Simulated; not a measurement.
# The vacancy V_O in SrO (Fm-3m) at charge −1, part 2 of 2

One charge state (−1) of a vacancy in SrO (Fm-3m), run in a cell of 54 host atoms with 1 O taken out.

Plane-wave PAW DFT, r2SCAN; relaxation and single points of a defect supercell at fixed charge in a uniform background.

So far: Starting point; Geometry, r2SCAN.

### Step 2. Geometry, r2SCAN (continued)

Level of this step: plane-wave PAW DFT, r2SCAN; relaxation of all atoms of a defect supercell at fixed charge in a uniform background; PAW set soft_1.

Relaxation path:

| step | energy less that of the first step (eV) | largest force component (eV/Å) |
| --- | --- | --- |
| 1 | 0.0000 | 0.9027 |
| 2 | -0.1499 | 1.2146 |
| 3 | -0.6535 | 0.0642 |
| 4 | -0.6557 | 0.0230 |
| 5 | -0.6559 | 0.0151 |

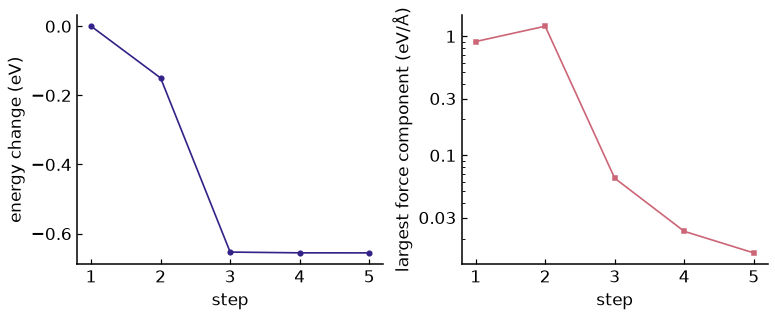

Energy and largest force along the relaxation.

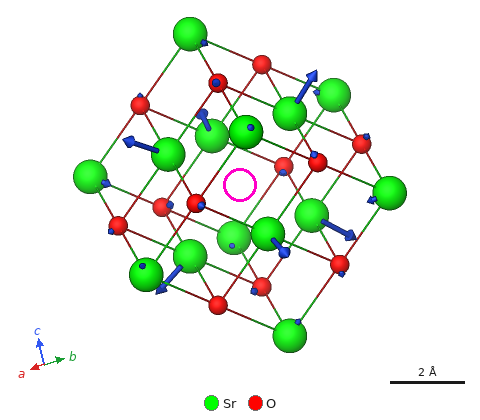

Displacements in the relaxation from the typed sites near the centre, exaggerated, the mean shift taken out; the longest in the cell stands for 0.05 Å. A ring marks the centre wherever it is empty.

The atoms that moved most (Å, from the sites as typed, ahead of the random displacement, the mean shift of all atoms taken out):

| atom | dx | dy | dz | length |
| --- | --- | --- | --- | --- |
| Sr45 | -0.001 | 0.051 | 0.007 | 0.051 |
| Sr31 | -0.004 | -0.050 | 0.001 | 0.050 |
| Sr33 | 0.045 | 0.004 | 0.002 | 0.045 |
| Sr49 | 0.006 | 0.001 | 0.045 | 0.045 |
| Sr27 | 0.000 | -0.005 | -0.044 | 0.045 |
| Sr43 | -0.044 | 0.003 | -0.005 | 0.045 |
| O20 | 0.007 | -0.011 | 0.000 | 0.013 |
| O12 | -0.001 | 0.011 | -0.008 | 0.013 |

The largest force component ends at 0.0151 eV/Å, within the tolerance of 0.02 eV/Å. The energy fell by 0.66 eV, counted from the randomly displaced start.

Neighbours of the ideal centre at the end:

| atom | distance (Å) |
| --- | --- |
| Sr27 | 2.546 |
| Sr33 | 2.547 |
| Sr43 | 2.548 |
| Sr49 | 2.549 |
| Sr31 | 2.552 |
| Sr45 | 2.555 |
| O36 | 3.537 |
| O46 | 3.539 |
| O34 | 3.542 |
| O14 | 3.542 |
| O48 | 3.542 |
| O40 | 3.543 |
| O22 | 3.543 |
| O50 | 3.544 |
| O53 | 3.545 |
| O38 | 3.545 |

### Step 3. Levels and charges at this geometry

The relaxed structure is kept and the sampling changed to a 2×2×2 shifted mesh. This run also reports how far each state near the gap is spread, and the spin density at the nuclei.

The sampling is now a 2×2×2 shifted mesh.

The input, qm1_M1.point/input.yaml:

```yaml
crystal:
  checkpoint: "../qm1_M1.relax.run"
  host: checkpoint
total_charge: -1
basis:
  ecutwfc: 500
  xc_grid: 2
hamiltonian:
  xc: r2scan
  pseudopotentials: { kind: paw, paw: { folder: soft_1 } }
kpoints:
  mp_grid: { grid: [2, 2, 2], shift: [0.5, 0.5, 0.5] }
magnetization:
  spin_polarized: true
  initial_magnetization: 1
  spin_locking: { lock_magnetization: hard }
scf:
  occupations: { method: fermi_dirac, width: 0.01 }
  max_iter: 60
output:
  forces: true
  eigenvalues: true
  charged_corrections:
    epsilon: 3.86
    static_epsilon: 21.43
    defect_position: [0.666667, 0.666667, 0.333333]
  eigenstates: { localisation: true }
  populations: true
  efg: {}
  band_densities: [{ bands: [v1, v1] }, { bands: [c1, c1] }]
  write_density: true
  write_potential: true
  volumetric_format: npy
  elf: true
checkpoint:
  read: "../qm1_M1.relax.run"
  write: "../qm1_M1.point.run"
  compress: false
  write_wavefunctions: false
  write_every: 100000
```

Run with:

```bash
$ dft run input.yaml --threads 4 --pin off --max-ram 15073MiB --backend cpu --events-out ev --progress --plain --runs-dir out
```

Numbers of over 12 decimals in the logs are rounded to 6 here.

The program printed:

```text
[...]
crystal.checkpoint: the structure is that of <dir>, a `relax` run, at its step 5: its result, under r2scan at a charge of -1 e; 53 atoms read, 0 with a starting moment; crystal.structure_sha256 for this input is
Sr: output.efg is read without spin–orbit coupling, which moves field gradients at and beside such atoms by some per cent and up to a factor of two; PAW files take it under magnetization.noncollinear and magnetization.spin_orbit
[...]
Crystal: 53 atoms, lattice volume = 846.519 Å³
Basis set: ecut = 500 eV, 21595 PW (Γ), exchange–correlation on 160×160×160 points (8 copies of the dense FFT grid, shifted against one another)
Bands: 267, of which v1, the nominal top of the filled ones, is band 214 counted from 1 (213 counted from 0)
Symmetry: 1 space group operations
[...]
k-points: 4 of 8 (time reversal used)
[...]
Stability of the state it starts from, as read at its close in the collinear treatment: not read, because the mixer in use, unlike msr1, does not test its closes by its own steps (another_mixer); its run was given moments
Starting moments: Σ|m| = 1 μB on 53 of 53 sites; this step starts from the density that it was given
[...]
SCF iter  10: F=-110842.731859 eV  HF=-110842.731859 eV  |F-HF|=2.05e-9  |Δ(HF+E_count)|=   4.27e-8  Δρ=1.01e-6 (↑9.44e-7 ↓1.01e-6)  dr2=2.46e-8  dr2_τ=2.90e-10  dr2_m=3.47e-10  M=1.000 μB ∫|m|=1.140 μB  ethr=1.69e-11  ⟨swp⟩=9.6  Hψ=13008  notcnv=0
SCF 1 converged in 10 iterations: F = -110842.731859 eV  dr2 = 2.46e-8
[...]
this state was not tested for a lower state beside it, because the mixer in use, unlike msr1, does not test its closes by its own steps (another_mixer; see scf.mixing.algorithm and scf.lower_state_search)
SCF converged after 10 iterations
Magnetization: 1.0000 μB (214.0000 up, 213.0000 down)
Absolute magnetization: 1.1333 μB (∫|ρ↑−ρ↓|, with the PAW one-centre terms)
[...]
Per-site moments (μB) at R_I (Å): [(0.00923553, 1.028789), (-0.000879926, 1.017045), (0.00918609, 1.028283), [... 50 left out ...]
Free energy (F): -110842.731859 eV
[...]
Internal energy: -110842.728771 eV  (E = F + TS)
E sigma→0 (E₀):  -110842.730315 eV
Entropy (-TS):   -0.003088 eV (-0.058 meV/atom)
Fermi energy:    12.549001 (↑ 12.662234, ↓ 12.231355) eV
[...]
--- Forces (eV/Å), atoms counted from 1 ---
  atom   1  Sr    -0.02983614     0.01613182     0.01933183
  atom   2  O      0.03550543     0.00871495     0.02773721
  [... 11 atoms left out ...]
  atom  14  O     -0.03048272    -0.00293134     0.03589611
  [... 12 atoms left out ...]
  atom  27  Sr    -0.00512999     0.03328546     0.06675036
  [... 3 atoms left out ...]
  atom  31  Sr     0.02502161     0.10861004    -0.02717248
  [... 1 atom left out ...]
  atom  33  Sr    -0.07489864    -0.02954520    -0.00365464
  atom  34  O      0.02963527    -0.01849395    -0.03629838
  [... 1 atom left out ...]
  atom  36  O      0.04085829     0.00311692    -0.02502760
  [... 6 atoms left out ...]
  atom  43  Sr     0.07458953    -0.04002979     0.05298290
  [... 1 atom left out ...]
  atom  45  Sr     0.03043515    -0.10960773    -0.04395754
  atom  46  O     -0.07238777     0.04289804    -0.01610879
  [... 2 atoms left out ...]
  atom  49  Sr    -0.06238960     0.01990426    -0.06150779
  [... 4 atoms left out ...]
  max |Σ_I F_I| component: 4.35e-4 eV/Å
--- PAW observables at the nuclei: V_zz in 10²¹ V/m², potentials from the cell's mean, atoms counted from 1 ---
  [... 26 lines on atoms farther from the defect left out ...]
  atom  14  O  V_zz =    +0.065040   η = 0.4939   by run symmetry: allowed
            electrostatic potential = -627.205052 V   contact ρ = 2155.600364 e/Å³   contact ρ_s (e/Å³): all electrons -0.009478, valence -0.014161
  [... 24 lines on atoms farther from the defect left out ...]
  atom  27  Sr V_zz =    +2.118980   η = 0.1599   by run symmetry: allowed
[...]
atom  31  Sr V_zz =    +1.886692   η = 0.0223   by run symmetry: allowed
[...]
atom  33  Sr V_zz =    +1.970947   η = 0.1687   by run symmetry: allowed
[...]
atom  34  O  V_zz =    +0.122307   η = 0.5682   by run symmetry: allowed
[...]
atom  36  O  V_zz =    +0.090350   η = 0.3865   by run symmetry: allowed
[...]
atom  43  Sr V_zz =    +2.019087   η = 0.1109   by run symmetry: allowed
[...]
atom  45  Sr V_zz =    +1.899619   η = 0.0627   by run symmetry: allowed
[...]
atom  46  O  V_zz =    +0.084473   η = 0.5065   by run symmetry: allowed
[...]
atom  49  Sr V_zz =    +1.980971   η = 0.1190   by run symmetry: allowed
[...]
--- Charged-cell corrections in eV (Makov–Payne, q = -1.000 e, ε = 3.860 of the electrons, 21.430 with the ions) ---
[...]
E_corr1          = +0.569502  (monopole, q²α_M/2εL)
  F Makov-Payne    = n/a  (the rows are of the electrons' constant alone; dft place-levels tells what screens the charge)
[...]
--- Band table (eV; the first three rows and the last of 8) ---
[...]
[... further k-points left out ...]
--- Löwdin populations: 53 sites ---
  site symbol       q [e]    m [muB]
     0     Sr      8.3212     0.0009
     1      O      7.3891    -0.0021
  [... 11 atoms left out ...]
    13      O      7.3950    -0.0018
  [... 12 atoms left out ...]
    26     Sr      8.4692     0.0011
  [... 3 atoms left out ...]
    30     Sr      8.4689     0.0013
  [... 1 atom left out ...]
    32     Sr      8.4696     0.0012
    33      O      7.3954    -0.0020
  [... 1 atom left out ...]
    35      O      7.3969    -0.0018
  [... 6 atoms left out ...]
    42     Sr      8.4694     0.0012
  [... 1 atom left out ...]
    44     Sr      8.4685     0.0012
    45      O      7.3962    -0.0020
  [... 2 atoms left out ...]
    48     Sr      8.4697     0.0013
  [... 4 atoms left out ...]
  spilling = 0.021546 (of n_electrons = 427.000000)
--- Band densities, each state counted as filled ---
  window                                       electrons  max residual (eV)  cut levels
  bands: [v1, v1]                    1.000000 + 1.000000             4.8e-4           0
  bands: [c1, c1]                    1.000000 + 1.000000             4.2e-4           0
```

Wall time 4.2 min (4 threads of Arm Neoverse V2, shared host); peak memory 5.9 GiB; 16 min of CPU time.

Under r2SCAN at a 2×2×2 shifted mesh the largest force component on this structure is 0.11 eV/Å, so it isn't at rest in these settings.

From eigenstates.tsv, first k-point; energies on the run's zero. The participation number counts the atoms that a state is spread over, of 53; bands count from 0.

| spin | band | energy (eV) | occupation | participation | largest share on | share |
| --- | --- | --- | --- | --- | --- | --- |
| down | 207 | 8.276 | 1.00 | 25.5 | O26 | 0.07 |
| down | 208 | 8.282 | 1.00 | 26.3 | O50 | 0.06 |
| down | 209 | 8.287 | 1.00 | 24.6 | O14 | 0.06 |
| down | 210 | 8.321 | 1.00 | 23.0 | O6 | 0.06 |
| down | 211 | 8.323 | 1.00 | 22.4 | O6 | 0.07 |
| down | 212 | 11.952 | 1.00 | 8.5 | Sr33 | 0.14 |
| down | 213 | 12.702 | 0.00 | 48.7 | Sr35 | 0.03 |
| down | 214 | 12.720 | 0.00 | 48.9 | Sr21 | 0.03 |
| down | 215 | 12.733 | 0.00 | 48.5 | Sr5 | 0.03 |
| down | 216 | 13.232 | 0.00 | 48.2 | Sr5 | 0.03 |
| down | 217 | 13.245 | 0.00 | 48.2 | Sr5 | 0.03 |
| up | 208 | 8.282 | 1.00 | 26.4 | O50 | 0.06 |
| up | 209 | 8.287 | 1.00 | 24.7 | O14 | 0.06 |
| up | 210 | 8.322 | 1.00 | 23.0 | O6 | 0.06 |
| up | 211 | 8.324 | 1.00 | 22.4 | O6 | 0.07 |
| up | 212 | 11.938 | 1.00 | 8.6 | Sr49 | 0.14 |
| up | 213 | 12.651 | 0.76 | 48.7 | Sr35 | 0.03 |
| up | 214 | 12.677 | 0.18 | 48.9 | Sr21 | 0.03 |
| up | 215 | 12.691 | 0.05 | 48.5 | Sr5 | 0.03 |
| up | 216 | 13.181 | 0.00 | 48.2 | Sr5 | 0.03 |
| up | 217 | 13.203 | 0.00 | 48.2 | Sr5 | 0.03 |
| up | 218 | 13.222 | 0.00 | 47.6 | Sr35 | 0.03 |

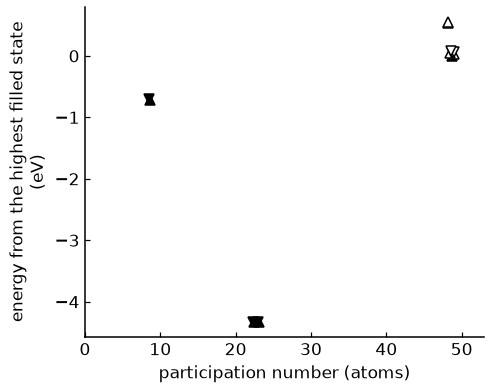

States next to the filling edge at the first k-point: energy against spread. Filled marks are occupied, open marks empty; triangles up and down are the spins.

Valence electrons by atom (Löwdin), nearest atoms first, with the excess over far atoms of the same element, which can also hold differences between inequivalent host sites (the log counts sites from 0):

| atom | distance from the centre (Å) | electrons | excess |
| --- | --- | --- | --- |
| Sr27 | 2.55 | 8.469 | 0.148 |
| Sr33 | 2.55 | 8.470 | 0.148 |
| Sr43 | 2.55 | 8.469 | 0.148 |
| Sr49 | 2.55 | 8.470 | 0.148 |
| Sr31 | 2.55 | 8.469 | 0.147 |
| Sr45 | 2.55 | 8.469 | 0.147 |
| O36 | 3.54 | 7.397 | 0.008 |
| O46 | 3.54 | 7.396 | 0.007 |

The atoms' spheres hold 0.23 of the 1 μB, none over 0.02 μB.

Isotropic hyperfine couplings from the contact spin densities (Fermi contact term with core polarisation, no dipolar part), the largest:

| atom | isotope | distance from the centre (Å) | contact spin density (e/Å³) | A (MHz) |
| --- | --- | --- | --- | --- |
| Sr35 | 87Sr | 5.59 | -0.0833 | 2.4 |
| Sr9 | 87Sr | 5.60 | -0.0830 | 2.4 |
| Sr37 | 87Sr | 5.59 | -0.0826 | 2.4 |
| Sr13 | 87Sr | 5.59 | -0.0796 | 2.3 |
| Sr47 | 87Sr | 5.60 | -0.0794 | 2.3 |
| Sr17 | 87Sr | 5.59 | -0.0790 | 2.3 |
| Sr11 | 87Sr | 5.59 | -0.0788 | 2.3 |
| Sr21 | 87Sr | 5.59 | -0.0788 | 2.3 |
| Sr1 | 87Sr | 5.59 | -0.0781 | 2.2 |
| Sr23 | 87Sr | 5.59 | -0.0780 | 2.2 |

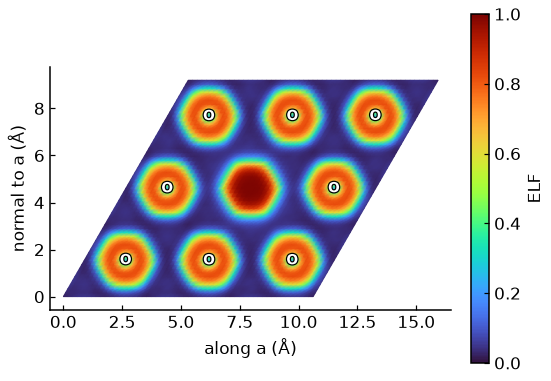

ELF in the ac plane at fractional y = 0.667, through the centre, with atoms of O within 0.45 Å of it. It is the smooth field of the valence electrons, not physical close to the nuclei.

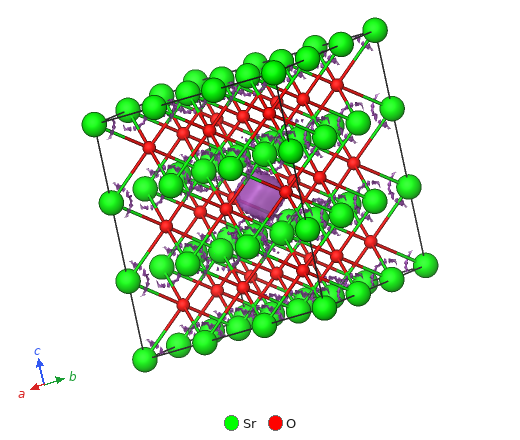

Surface of ELF = 0.85. Bonds to atoms that aren't drawn are left out.

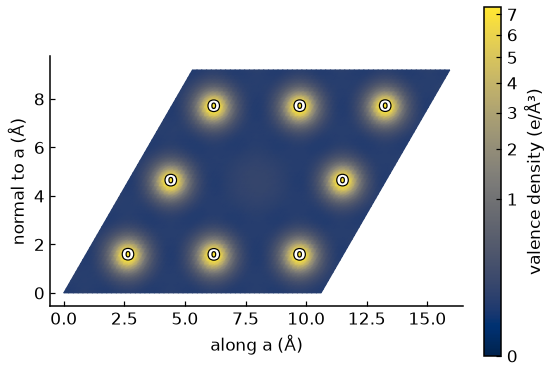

Valence density in the ac plane at fractional y = 0.667, through the centre, with atoms of O within 0.45 Å of it. It is the smooth field of the valence electrons, not physical close to the nuclei. The colour scale is stretched toward low values.

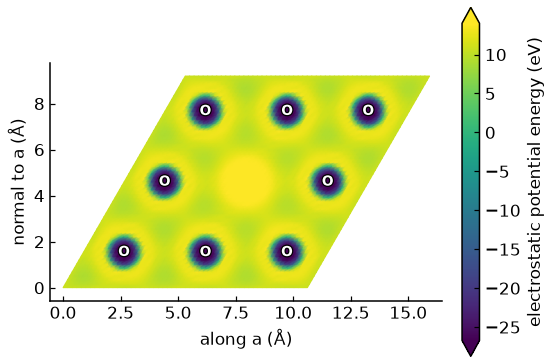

Electrostatic potential energy in the ac plane at fractional y = 0.667, through the centre, with atoms of O within 0.45 Å of it. With pseudopotentials it is smooth inside the atoms' cores, unlike the true potential.

From the caveats of place-levels on the r2SCAN run of this state at a 2×2×2 shifted mesh, each cut to its opening words:

- charge −1 (1 μB): it parts from the run at its places by a charge that spreads by about 4.2 Å along one vector (1.5 Å or more is wide), by its potential at epsilon 3.86, taken [...]
- charge −1 (1 μB): a band-filling correction moves a carrier to the host's band edge, which changes its energy by -0.343 eV
- charge −1 (1 μB): its alignment with the host at atomic sites is doubtful: the cell is too small to show whether the defect's potential has decayed: take a larger one
- charge −1 (1 μB): its moments are held at its close (magnetization.spin_locking), by a field of 0.107 eV a Bohr magneton, and its energy and levels are of the state that this [...]
- charge −1 (1 μB): flagged: stability check not made

### Step 4. What came out

| Property | Result |
| --- | --- |
| charge | −1 |
| total moment | 1.00 μB, locked in the input |
| energy gained in the first finished relaxation of this state as set up | 0.66 eV, from the randomly displaced start |
| largest displacement from the ideal sites | 0.05 Å |
| atoms nearest to the centre | Sr 2.55, Sr 2.55, Sr 2.55, Sr 2.55, Sr 2.55, Sr 2.55 Å |
| states at the filling edge | filled in part |

In words: At charge −1 the cell relaxes by 0.66 eV from its start (a figure that depends in part on that start) in its first finished relaxation; after the last one (r2SCAN) atoms stand up to 0.05 Å from the ideal sites. place-levels (r2SCAN) holds charge −1 at 1 μB, and puts (0/−1) at 3.78 eV (with band filling) above the valence top, with a gap of 3.74 eV. The energy fell by 0.656 eV from the randomly displaced start; against the sites as typed, Sr45 ends farthest off, by 0.05 Å, once the mean shift is taken out. Against a neutral run at the same places, place-levels reads the difference in charge as wide (4.19 Å where it is widest against the cell, wide from 1.50 Å); the carrier so read can be that of either run. Under r2SCAN at a 2×2×2 shifted mesh, some levels at the filling edge are filled in part, under a smearing of 0.01 eV. Under r2SCAN at a 2×2×2 shifted mesh, the place-levels run that reads this state adds a band-filling term of -0.34 eV, which it does where it finds carriers beyond a band edge of the host. Under r2SCAN the spin or a carrier reads as spread out; as far as it is, those hyperfine couplings shrink as the cell grows and aren't those of a centre alone. Keep in mind: r2SCAN makes the gap too small and tends to spread out bound carriers; force components of up to 0.11 eV/Å remain in a run at the final settings.

[Logs are printed without paths, hosts, clocks, repeated set-up lines and the standing remarks that a program may print on its own settings, such as how far it seeks lower states.]

[Hosts, paths, dates, database ids (printed as entryN), source tags and the programs' standing remarks are cut or masked in the printed files.]

[A defect's name tells the site on which it was built; relaxed atoms can leave that site.]

[For some hosts the program warned that the k-mesh of the response run may be too coarse for force constants and the static dielectric constant; such warnings are not shown here.]
